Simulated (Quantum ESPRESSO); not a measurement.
## Band-structure run, with input and output: NiSi$_{2}$ (part 1 of 3)

- system: NiSi$_{2}$ (Fm-3m, 3 atoms in the cell)
- method: Kohn-Sham DFT of a periodic cell, vdW-DF-cx, DFT+U, JTH 2.0 PBE, spin-polarised (Quantum ESPRESSO 7.5)

The structure derives from an entry of the Crystallography Open Database.

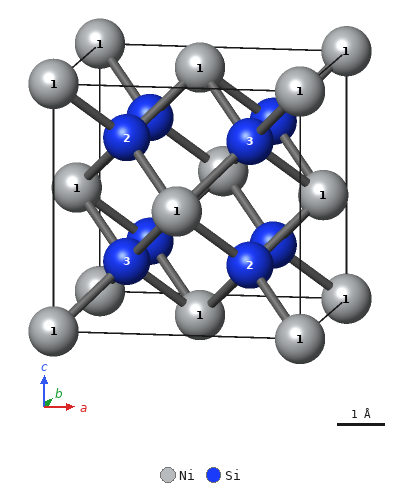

*The structure (ball-and-stick view of the cell 4 times as large as that of the calculation, set on its symmetry axes, seen slightly off an axis; atoms are numbered from 1 in the order of the input).*

Near neighbours in the crystal (not all of them lie inside the picture): Ni has 8 Si at 2.34 Å; Si has 4 Ni at 2.34 Å.

### Input file
```
&CONTROL
  calculation = 'scf'
  prefix = 'pwscf'
  outdir = './tmp'
  pseudo_dir = './pseudo'
  tprnfor = .true.
  tstress = .true.
  disk_io = 'low'
/
&SYSTEM
  ibrav = 0
  nat = 3
  ntyp = 2
  ecutwfc = 50
  ecutrho = 300
  nbnd = 23
  input_dft = 'vdw-df-cx'
  occupations = 'smearing'
  smearing = 'mv'
  degauss = 0.00999582
  nspin = 2
  starting_magnetization(1) = 0.0556
  starting_magnetization(2) = 0
  starting_ns_eigenvalue(1,1,1) = 1
  starting_ns_eigenvalue(2,1,1) = 1
  starting_ns_eigenvalue(3,1,1) = 1
  starting_ns_eigenvalue(4,1,1) = 1
  starting_ns_eigenvalue(5,1,1) = 1
  starting_ns_eigenvalue(1,2,1) = 1
  starting_ns_eigenvalue(2,2,1) = 1
  starting_ns_eigenvalue(3,2,1) = 1
  starting_ns_eigenvalue(4,2,1) = 0
  starting_ns_eigenvalue(5,2,1) = 0
  nosym = .true.
/
&ELECTRONS
  conv_thr = 6d-10
  electron_maxstep = 120
  mixing_beta = 0.3
/
ATOMIC_SPECIES
Ni    58.6934 Ni.GGA_PBE-JTH.UPF
Si    28.0850 Si.GGA_PBE-JTH.UPF
CELL_PARAMETERS angstrom
   0.0000000000    2.7030000000    2.7030000000
   2.7030000000    0.0000000000    2.7030000000
   2.7030000000    2.7030000000    0.0000000000
ATOMIC_POSITIONS angstrom
Ni     0.0000000000    0.0000000000    0.0000000000
Si     4.0545000000    4.0545000000    4.0545000000
Si     1.3515000000    1.3515000000    1.3515000000
K_POINTS automatic
5 5 5 0 0 0
HUBBARD {ortho-atomic}
U Ni-3d 4.0
```

### File pp_density.in
```
&INPUTPP
  prefix = 'pwscf'
  outdir = './tmp'
  filplot = 'density.dat'
  plot_num = 0
/
&PLOT
  nfile = 1
  filepp(1) = 'density.dat'
  iflag = 3
  output_format = 6
  fileout = 'density.cube'
/
```

### File pp_potential.in
```
&INPUTPP
  prefix = 'pwscf'
  outdir = './tmp'
  filplot = 'potential.dat'
  plot_num = 11
/
&PLOT
  nfile = 1
  filepp(1) = 'potential.dat'
  iflag = 3
  output_format = 6
  fileout = 'potential.cube'
/
```

### File pp_spin.in
```
&INPUTPP
  prefix = 'pwscf'
  outdir = './tmp'
  filplot = 'spin.dat'
  plot_num = 6
/
&PLOT
  nfile = 1
  filepp(1) = 'spin.dat'
  iflag = 3
  output_format = 6
  fileout = 'spin.cube'
/
```

### File bands.in
```
&CONTROL
  calculation = 'bands'
  prefix = 'pwscf'
  outdir = './tmp'
  pseudo_dir = './pseudo'
  disk_io = 'low'
  verbosity = 'high'
/
&SYSTEM
  ibrav = 0
  nat = 3
  ntyp = 2
  ecutwfc = 50
  ecutrho = 300
  nbnd = 23
  input_dft = 'vdw-df-cx'
  occupations = 'smearing'
  smearing = 'mv'
  degauss = 0.00999582
  nspin = 2
  starting_magnetization(1) = 0.0556
  starting_magnetization(2) = 0
  starting_ns_eigenvalue(1,1,1) = 1
  starting_ns_eigenvalue(2,1,1) = 1
  starting_ns_eigenvalue(3,1,1) = 1
  starting_ns_eigenvalue(4,1,1) = 1
  starting_ns_eigenvalue(5,1,1) = 1
  starting_ns_eigenvalue(1,2,1) = 1
  starting_ns_eigenvalue(2,2,1) = 1
  starting_ns_eigenvalue(3,2,1) = 1
  starting_ns_eigenvalue(4,2,1) = 0
  starting_ns_eigenvalue(5,2,1) = 0
  nosym = .true.
/
&ELECTRONS
  conv_thr = 1d-08
  electron_maxstep = 120
  mixing_beta = 0.3
  diago_full_acc = .true.
/
ATOMIC_SPECIES
Ni    58.6934 Ni.GGA_PBE-JTH.UPF
Si    28.0850 Si.GGA_PBE-JTH.UPF
CELL_PARAMETERS angstrom
   0.0000000000    2.7030000000    2.7030000000
   2.7030000000    0.0000000000    2.7030000000
   2.7030000000    2.7030000000    0.0000000000
ATOMIC_POSITIONS angstrom
Ni     0.0000000000    0.0000000000    0.0000000000
Si     4.0545000000    4.0545000000    4.0545000000
Si     1.3515000000    1.3515000000    1.3515000000
K_POINTS crystal
60
 0.0000000000  0.0000000000  0.0000000000 1
 0.0625000000  0.0000000000  0.0625000000 1
 0.1250000000  0.0000000000  0.1250000000 1
 0.1875000000  0.0000000000  0.1875000000 1
 0.2500000000  0.0000000000  0.2500000000 1
 0.3125000000  0.0000000000  0.3125000000 1
 0.3750000000  0.0000000000  0.3750000000 1
 0.4375000000  0.0000000000  0.4375000000 1
 0.5000000000  0.0000000000  0.5000000000 1
 0.5000000000  0.0625000000  0.5625000000 1
 0.5000000000  0.1250000000  0.6250000000 1
 0.5000000000  0.1875000000  0.6875000000 1
 0.5000000000  0.2500000000  0.7500000000 1
 0.4375000000  0.3125000000  0.7500000000 1
 0.3750000000  0.3750000000  0.7500000000 1
 0.3375000000  0.3375000000  0.6750000000 1
 0.3000000000  0.3000000000  0.6000000000 1
 0.2625000000  0.2625000000  0.5250000000 1
 0.2250000000  0.2250000000  0.4500000000 1
 0.1875000000  0.1875000000  0.3750000000 1
 0.1500000000  0.1500000000  0.3000000000 1
 0.1125000000  0.1125000000  0.2250000000 1
 0.0750000000  0.0750000000  0.1500000000 1
 0.0375000000  0.0375000000  0.0750000000 1
 0.0000000000  0.0000000000  0.0000000000 1
 0.0625000000  0.0625000000  0.0625000000 1
 0.1250000000  0.1250000000  0.1250000000 1
 0.1875000000  0.1875000000  0.1875000000 1
 0.2500000000  0.2500000000  0.2500000000 1
 0.3125000000  0.3125000000  0.3125000000 1
 0.3750000000  0.3750000000  0.3750000000 1
 0.4375000000  0.4375000000  0.4375000000 1
 0.5000000000  0.5000000000  0.5000000000 1
 0.5250000000  0.4500000000  0.5250000000 1
 0.5500000000  0.4000000000  0.5500000000 1
 0.5750000000  0.3500000000  0.5750000000 1
 0.6000000000  0.3000000000  0.6000000000 1
 0.6250000000  0.2500000000  0.6250000000 1
 0.5833333333  0.2500000000  0.6666666667 1
 0.5416666667  0.2500000000  0.7083333333 1
 0.5000000000  0.2500000000  0.7500000000 1
 0.5000000000  0.2857142857  0.7142857143 1
 0.5000000000  0.3214285714  0.6785714286 1
 0.5000000000  0.3571428571  0.6428571429 1
 0.5000000000  0.3928571429  0.6071428571 1
 0.5000000000  0.4285714286  0.5714285714 1
 0.5000000000  0.4642857143  0.5357142857 1
 0.5000000000  0.5000000000  0.5000000000 1
 0.4821428571  0.4821428571  0.5357142857 1
 0.4642857143  0.4642857143  0.5714285714 1
 0.4464285714  0.4464285714  0.6071428571 1
 0.4285714286  0.4285714286  0.6428571429 1
 0.4107142857  0.4107142857  0.6785714286 1
 0.3928571429  0.3928571429  0.7142857143 1
 0.3750000000  0.3750000000  0.7500000000 1
 0.6250000000  0.2500000000  0.6250000000 1
 0.5937500000  0.1875000000  0.5937500000 1
 0.5625000000  0.1250000000  0.5625000000 1
 0.5312500000  0.0625000000  0.5312500000 1
 0.5000000000  0.0000000000  0.5000000000 1
HUBBARD {ortho-atomic}
U Ni-3d 4.0
```

Run as:
```bash
OMP_NUM_THREADS=1 pw.x -in pw.in > pw.out
OMP_NUM_THREADS=1 pp.x -in pp_density.in > pp_density.out
OMP_NUM_THREADS=1 pp.x -in pp_potential.in > pp_potential.out
OMP_NUM_THREADS=1 pp.x -in pp_spin.in > pp_spin.out
OMP_NUM_THREADS=1 pw.x -in bands.in > bands.out
```

### Output
```
This program is part of the open-source Quantum ESPRESSO suite
     for quantum simulation of materials; please cite
         "P. Giannozzi et al., J. Phys.:Condens. Matter 21 395502 (2009);
         "P. Giannozzi et al., J. Phys.:Condens. Matter 29 465901 (2017);
         "P. Giannozzi et al., J. Chem. Phys. 152 154105 (2020);
          URL
     in publications or presentations arising from this work. More details at

     file Ni.GGA_PBE-JTH.UPF: wavefunction(s)  3P 0P 3D 0D renormalized
     file Si.GGA_PBE-JTH.UPF: wavefunction(s)  0S 0P renormalized

     IMPORTANT: XC functional enforced from input :
     Exchange-correlation= VDW-DF-CX
                           (   1   4  27   0   1   0   0)
     Any further DFT definition will be discarded
     Please, verify this is what you really want

     G-vector sticks info
     --------------------
     sticks:   dense  smooth     PW     G-vecs:    dense   smooth      PW
     Sum        1069     721    223                23409    12675    2229

     Using Slab Decomposition

     bravais-lattice index     =            0
     lattice parameter (alat)  =       7.2237  a.u.
     unit-cell volume          =     266.5414 (a.u.)^3
     number of atoms/cell      =            3
     number of atomic types    =            2
     number of electrons       =        26.00
     number of Kohn-Sham states=           23
     kinetic-energy cutoff     =      50.0000  Ry
     charge density cutoff     =     300.0000  Ry
     scf convergence threshold =      6.0E-10
     mixing beta               =       0.3000
     number of iterations used =            8  plain     mixing
     Exchange-correlation= VDW-DF-CX
                           (   1   4  27   0   1   0   0)
     Hubbard projectors: ortho-atomic
     Hubbard parameters of DFT+U (Dudarev formulation) in eV:
     U(Ni-3d) =  4.0000

     Internal variables: lda_plus_u =T, lda_plus_u_kind = 0

     Internal variables: orbital_resolved =F, hub_pot_fix =F, apply_U = F

     celldm(1)=   7.223703  celldm(2)=   0.000000  celldm(3)=   0.000000
     celldm(4)=   0.000000  celldm(5)=   0.000000  celldm(6)=   0.000000

     crystal axes: (cart. coord. in units of alat)
               a(1) = (   0.000000   0.707107   0.707107 )
               a(2) = (   0.707107   0.000000   0.707107 )
               a(3) = (   0.707107   0.707107   0.000000 )

     reciprocal axes: (cart. coord. in units 2 pi/alat)
               b(1) = ( -0.707107  0.707107  0.707107 )
               b(2) = (  0.707107 -0.707107  0.707107 )
               b(3) = (  0.707107  0.707107 -0.707107 )

     PseudoPot. # 1 for Ni read from file:
     Ni.GGA_PBE-JTH.UPF
     Pseudo is Projector augmented-wave + core cor, Zval = 18.0
     Generated using ATOMPAW code
     Shape of augmentation charge: SINC**2
     Using radial grid of 1044 points,  6 beta functions with:
                l(1) =   0
                l(2) =   0
                l(3) =   1
                l(4) =   1
                l(5) =   2
                l(6) =   2
     Q(r) pseudized with 0 coefficients

     PseudoPot. # 2 for Si read from file:
     Si.GGA_PBE-JTH.UPF
     Pseudo is Projector augmented-wave + core cor, Zval =  4.0
     Generated using ATOMPAW code
     Shape of augmentation charge: BESSEL
     Using radial grid of  988 points,  4 beta functions with:
                l(1) =   0
                l(2) =   0
                l(3) =   1
                l(4) =   1
     Q(r) pseudized with 0 coefficients

     atomic species   valence    mass     pseudopotential
     Ni               18.00    58.69340     Ni( 1.00)
     Si                4.00    28.08500     Si( 1.00)

     Starting magnetic structure
     atomic species   magnetization
     Ni              0.056
     Si              0.000

     No symmetry found

   Cartesian axes

     site n.     atom                  positions (alat units)
         1        Ni     tau(   1) = (   0.0000000   0.0000000   0.0000000  )
         2        Si     tau(   2) = (   1.0606602   1.0606602   1.0606602  )
         3        Si     tau(   3) = (   0.3535534   0.3535534   0.3535534  )

     number of k points=    63  Marzari-Vanderbilt smearing, width (Ry)=  0.0100
                       cart. coord. in units 2pi/alat
        k(    1) = (   0.0000000   0.0000000   0.0000000), wk =   0.0080000
        k(    2) = (   0.1414214   0.1414214  -0.1414214), wk =   0.0160000
        k(    3) = (   0.2828427   0.2828427  -0.2828427), wk =   0.0160000
        k(    4) = (   0.1414214  -0.1414214   0.1414214), wk =   0.0160000
        k(    5) = (   0.2828427  -0.0000000   0.0000000), wk =   0.0160000
        k(    6) = (   0.4242641   0.1414214  -0.1414214), wk =   0.0160000
        k(    7) = (  -0.1414214  -0.4242641   0.4242641), wk =   0.0160000
        k(    8) = (   0.0000000  -0.2828427   0.2828427), wk =   0.0160000
        k(    9) = (   0.2828427  -0.2828427   0.2828427), wk =   0.0160000
        k(   10) = (   0.4242641  -0.1414214   0.1414214), wk =   0.0160000
        k(   11) = (   0.5656854  -0.0000000   0.0000000), wk =   0.0160000
        k(   12) = (   0.0000000  -0.5656854   0.5656854), wk =   0.0160000
        k(   13) = (   0.1414214  -0.4242641   0.4242641), wk =   0.0160000
        k(   14) = (  -0.1414214   0.1414214   0.1414214), wk =   0.0160000
        k(   15) = (  -0.0000000   0.2828427   0.0000000), wk =   0.0160000
        k(   16) = (   0.1414214   0.4242641  -0.1414214), wk =   0.0160000
        k(   17) = (  -0.4242641  -0.1414214   0.4242641), wk =   0.0160000
        k(   18) = (  -0.2828427   0.0000000   0.2828427), wk =   0.0160000
        k(   19) = (   0.0000000  -0.0000000   0.2828427), wk =   0.0160000
        k(   20) = (   0.1414214   0.1414214   0.1414214), wk =   0.0160000
        k(   21) = (   0.2828427   0.2828427   0.0000000), wk =   0.0160000
        k(   22) = (  -0.2828427  -0.2828427   0.5656854), wk =   0.0160000
        k(   23) = (  -0.1414214  -0.1414214   0.4242641), wk =   0.0160000
        k(   24) = (   0.1414214  -0.1414214   0.4242641), wk =   0.0160000
        k(   25) = (   0.2828427  -0.0000000   0.2828427), wk =   0.0160000
        k(   26) = (   0.4242641   0.1414214   0.1414214), wk =   0.0160000
        k(   27) = (  -0.1414214  -0.4242641   0.7071068), wk =   0.0160000
        k(   28) = (   0.0000000  -0.2828427   0.5656854), wk =   0.0160000
        k(   29) = (  -0.4242641   0.4242641  -0.1414214), wk =   0.0160000
        k(   30) = (  -0.2828427   0.5656854  -0.2828427), wk =   0.0160000
        k(   31) = (  -0.1414214   0.7071068  -0.4242641), wk =   0.0160000
        k(   32) = (  -0.7071068   0.1414214   0.1414214), wk =   0.0160000
        k(   33) = (  -0.5656854   0.2828427  -0.0000000), wk =   0.0160000
        k(   34) = (  -0.2828427   0.2828427   0.0000000), wk =   0.0160000
        k(   35) = (  -0.1414214   0.4242641  -0.1414214), wk =   0.0160000
        k(   36) = (   0.0000000   0.5656854  -0.2828427), wk =   0.0160000
        k(   37) = (  -0.5656854  -0.0000000   0.2828427), wk =   0.0160000
        k(   38) = (  -0.4242641   0.1414214   0.1414214), wk =   0.0160000
        k(   39) = (  -0.2828427   0.2828427   0.2828427), wk =   0.0160000
        k(   40) = (  -0.1414214   0.4242641   0.1414214), wk =   0.0160000
        k(   41) = (  -0.0000000   0.5656854   0.0000000), wk =   0.0160000
        k(   42) = (  -0.5656854   0.0000000   0.5656854), wk =   0.0160000
        k(   43) = (  -0.4242641   0.1414214   0.4242641), wk =   0.0160000
        k(   44) = (  -0.1414214   0.1414214   0.4242641), wk =   0.0160000
        k(   45) = (   0.0000000   0.2828427   0.2828427), wk =   0.0160000
        k(   46) = (   0.1414214   0.4242641   0.1414214), wk =   0.0160000
        k(   47) = (  -0.4242641  -0.1414214   0.7071068), wk =   0.0160000
        k(   48) = (  -0.2828427   0.0000000   0.5656854), wk =   0.0160000
        k(   49) = (   0.0000000  -0.0000000   0.5656854), wk =   0.0160000
        k(   50) = (   0.1414214   0.1414214   0.4242641), wk =   0.0160000
        k(   51) = (   0.2828427   0.2828427   0.2828427), wk =   0.0160000
        k(   52) = (  -0.2828427  -0.2828427   0.8485281), wk =   0.0160000
        k(   53) = (  -0.1414214  -0.1414214   0.7071068), wk =   0.0160000
        k(   54) = (  -0.5656854   0.5656854  -0.0000000), wk =   0.0160000
        k(   55) = (  -0.4242641   0.7071068  -0.1414214), wk =   0.0160000
        k(   56) = (  -0.2828427   0.8485281  -0.2828427), wk =   0.0160000
        k(   57) = (  -0.8485281   0.2828427   0.2828427), wk =   0.0160000
        k(   58) = (  -0.7071068   0.4242641   0.1414214), wk =   0.0160000
        k(   59) = (  -0.4242641   0.4242641   0.1414214), wk =   0.0160000
        k(   60) = (  -0.2828427   0.5656854   0.0000000), wk =   0.0160000
        k(   61) = (  -0.1414214   0.7071068  -0.1414214), wk =   0.0160000
```

The vdW-DF-cx+U band structure behind this (3 atoms in its input) took 12 min of wall time on one thread of Arm Neoverse V1. The host was shared with other jobs, which can slow a run.
